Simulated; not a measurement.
# How the lattice of In₂Au takes up heat

In₂Au, cubic, space group Fm3̄m (No. 225), with a = 6.538 Å. The phonons behind the curve were computed with PBEsol from force constants that density-functional perturbation theory gave on 4 × 4 × 4 wavevectors, at the computed lattice constants.

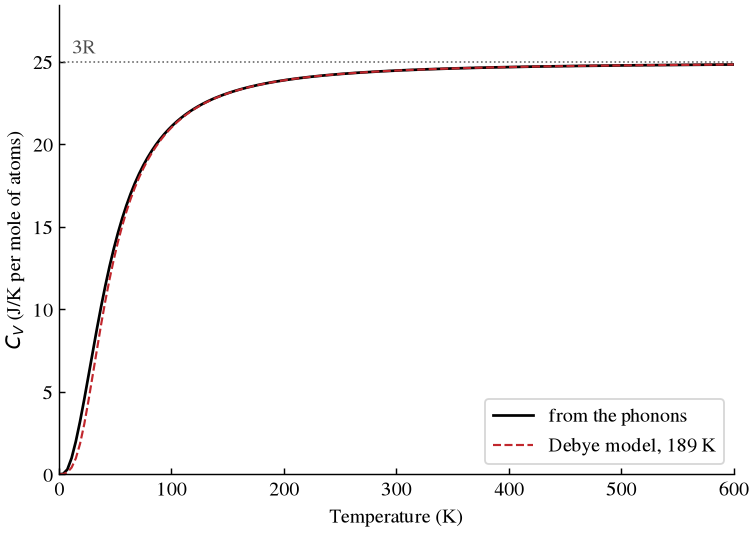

At 300 K the heat capacity is 24.5 J/K per mole of atoms, 98 % of the classical 3R = 24.9. It passes half of the classical value at 45 K. The highest phonon frequency is 149 cm⁻¹, which corresponds to 214 K: far below that temperature the stiffest modes are hardly excited. The dashed line is a Debye model with 189 K, taken from the second moment of the spectrum. It departs most near 22 K, where it is 1.5 J/K lower than the sum over the computed modes. All of this is harmonic, at constant volume.

The run (DFPT phonons, PBEsol, In2Au, 3 atoms, k-mesh 12×12×12, cutoff 420 eV, q-mesh 4×4×4) took 12 min on 4 threads of Arm Neoverse V2, shared host.
